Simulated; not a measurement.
# Relaxation around Bi on the O site in CaO

Bi on the O site in CaO, a crystal with space group Fm3̄m: charge state −1, in a supercell of 32 atoms. The atoms were relaxed with r²SCAN.

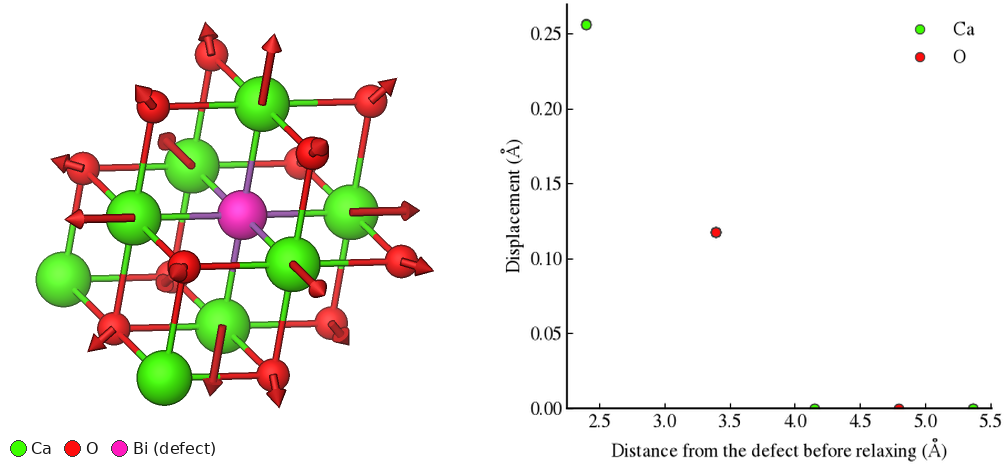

Left: the surroundings of the defect before relaxing, with arrows 6 times as long as the displacements. Right: how far each other atom moves.

The nearest neighbours of the Bi atom are six Ca. Their distance from it grows from 2.40 to 2.65 Å on average. The largest displacement of another atom is 0.26 Å; beyond 4.2 Å, half the shortest distance between a defect and its periodic image, no atom moves by more than 0.01 Å.

Measured cost: 15 s on 8 threads of Arm Neoverse V2, shared host (relaxation of atoms, r2SCAN, Ca16BiO15, 32 atoms, charge -1, k-mesh 1×1×1, cutoff 500 eV).
